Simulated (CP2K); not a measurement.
## A series of single points on CmAs

System: CmAs (Fm-3m, 2 atoms in the cell).
Method: Kohn-Sham DFT of a periodic cell, PBE, GTH-PBE with UZH-DZVP basis, spin-polarised (CP2K 2026.2).

The 5 runs differ only in the geometry, by an even scaling of the cell at fixed fractional positions. The structure derives from an entry of the Crystallography Open Database.

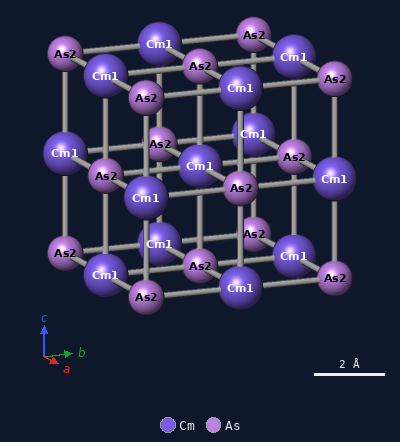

Figure 1. The structure of run 3 (ball-and-stick view of the cell 4 times as large as that of the calculation, set on its symmetry axes, seen slightly off an axis; atoms are numbered from 1 in the order of the input). An atom can appear more than once, as a periodic image.

### Input of run 3
```
&GLOBAL
  PROJECT cmas_eos
  RUN_TYPE ENERGY_FORCE
  PRINT_LEVEL LOW
&END GLOBAL
&FORCE_EVAL
  METHOD QS
  STRESS_TENSOR ANALYTICAL
  &DFT
    BASIS_SET_FILE_NAME BASIS_MOLOPT_PSI
    BASIS_SET_FILE_NAME BASIS_MOLOPT_UZH
    POTENTIAL_FILE_NAME GTH_POTENTIALS
    UKS T
    MULTIPLICITY 8
    WFN_RESTART_FILE_NAME previous-RESTART.kp
    &MGRID
      CUTOFF 450
      REL_CUTOFF 60
      NGRIDS 4
    &END MGRID
    &QS
      METHOD GPW
      EPS_DEFAULT 1.0E-10
    &END QS
    &KPOINTS
      SCHEME MONKHORST-PACK 8 8 8
      GAMMA_CENTERED T
      SYMMETRY T
      SYMMETRY_BACKEND SPGLIB
    &END KPOINTS
    &SCF
      SCF_GUESS RESTART
      EPS_SCF 1.0E-6
      MAX_SCF 150
      ADDED_MOS 15 22
      CHOLESKY OFF
      EPS_EIGVAL 1.0E-7
      &DIAGONALIZATION ON
        ALGORITHM STANDARD
      &END DIAGONALIZATION
      &MIXING ON
        METHOD PULAY_MIXING
        ALPHA 0.4
        BETA 1.5
        NBUFFER 6
      &END MIXING
      &SMEAR ON
        METHOD FERMI_DIRAC
        ELECTRONIC_TEMPERATURE 580.23
      &END SMEAR
    &END SCF
    &XC
      &XC_FUNCTIONAL PBE
      &END XC_FUNCTIONAL
    &END XC
    &PRINT
      &KPOINTS ON
      &END KPOINTS
      &MULLIKEN ON
      &END MULLIKEN
      &MO ON
        ENERGIES T
        OCCUPATION_NUMBERS T
        &EACH
          QS_SCF 0
        &END EACH
        ADD_LAST NUMERIC
      &END MO
    &END PRINT
  &END DFT
  &SUBSYS
    &CELL
      A 4.2002712795 0.0000000000 0.0000000000
      B 2.1001356398 3.6375416308 0.0000000000
      C 2.1001356398 1.2125138769 3.4295071387
      PERIODIC XYZ
    &END CELL
    &COORD
      Cm  4.2002712795 2.4250277538 1.7147535694
      As  0.0000000000 0.0000000000 0.0000000000
    &END COORD
    &KIND Cm
      BASIS_SET DZVP-MOLOPT-SR-GTH-q18
      POTENTIAL GTH-PBE-q18
      MAGNETIZATION 7.0
    &END KIND
    &KIND As
      BASIS_SET DZVP-MOLOPT-PBE-GTH-q5
      POTENTIAL GTH-PBE-q5
      POTENTIAL_FILE_NAME POTENTIAL_UZH
    &END KIND
    &PRINT
      &ATOMIC_COORDINATES ON
      &END ATOMIC_COORDINATES
      &CELL ON
      &END CELL
      &SYMMETRY ON
      &END SYMMETRY
    &END PRINT
  &END SUBSYS
  &PRINT
    &FORCES ON
    &END FORCES
    &STRESS_TENSOR ON
    &END STRESS_TENSOR
  &END PRINT
&END FORCE_EVAL
```

Command:
```bash
OMP_NUM_THREADS=4 cp2k.psmp -i cmas_eos.inp -o cmas_eos.out
```

Run 2 differs from it as follows:
```diff
-      A 4.2002712795 0.0000000000 0.0000000000
-      B 2.1001356398 3.6375416308 0.0000000000
-      C 2.1001356398 1.2125138769 3.4295071387
+      A 4.1446319960 0.0000000000 0.0000000000
+      B 2.0723159980 3.5893565979 0.0000000000
+      C 2.0723159980 1.1964521993 3.3840778540
-      Cm  4.2002712795 2.4250277538 1.7147535694
+      Cm  4.1446319960 2.3929043986 1.6920389270
```

### Results, with one run withheld

```tsv
run	volume per atom (Å³)	free energy per atom, from the lowest run given (meV)	pressure (GPa)
1	24.658	34.47	5.98
2	25.172	?	?
3	26.199	1.45	1.13
4	26.713	0.00	−0.20
5	27.227	2.63	−1.41
```

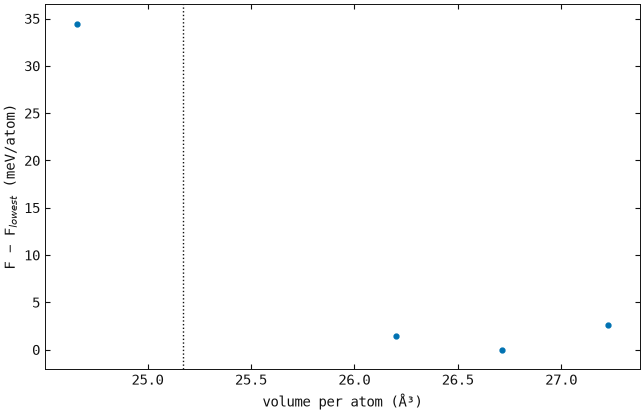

Figure 2. Free energy per atom of the runs given; the dotted line marks run 2.

Fit the runs given and predict run 2.

A quadratic polynomial in V^(−2/3) (the Birch–Murnaghan form), fitted to the 4 runs given, misses them by at most 0.01 meV per atom. With x = V^(−2/3) − 0.11345 Å⁻², it reads F = 1.6621 + 2602.5 x + 9.9043e+05 x² (meV per atom). At run 2 it gives 18.19 meV per atom, and the run itself gives 18.21. The slope of the fit gives a pressure −dF/dV of 4.20 GPa there, and the run prints 4.20 GPa. The fit has its minimum at 26.631 Å³ per atom, where V d²F/dV² gives 66.6 GPa: the bulk modulus at this level, since symmetry fixes the shape and the positions.

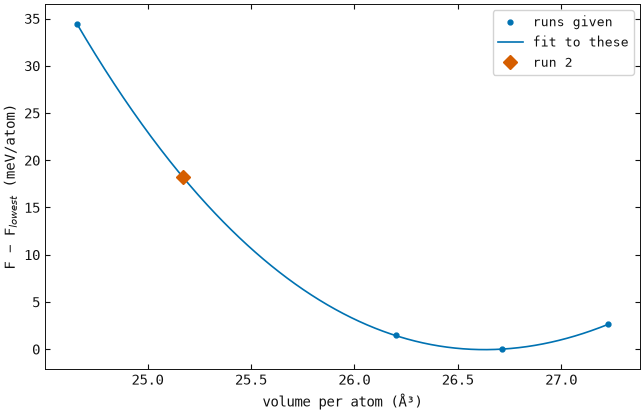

Figure 3. The fit and the withheld run.

### Some lines of the output (run 2)
```
[...]
 CELL| Volume [angstrom^3]:                                            50.343445
 CELL_REF| Volume [angstrom^3]:                                        50.343445
                        Smear method:                                FERMI_DIRAC
  Step     Update method      Time    Convergence         Total energy    Change
  Fermi energy:                                                 0.36025710780585
  Total energy:                                              -102.06918682343016
  Total energy (extrapolated to T->0):                       -102.06914256746764
 MO| E(Fermi):            0.360257 a.u.          9.803094 eV
 MO| Band gap:            0.179423 a.u.          4.882341 eV
 MO| Band gap:            0.166058 a.u.          4.518679 eV
 MO| Band gap:            0.164553 a.u.          4.477722 eV
```

Notes: Spin–orbit coupling is left out, which matters for Cm.

Time and hardware: 5 timed runs behind this (PBE single point; inputs of 2 atoms) took 2.5 to 3.3 min of wall time each (median 3 min), on 4 threads of Arm Neoverse V2. The hosts were shared with other jobs.
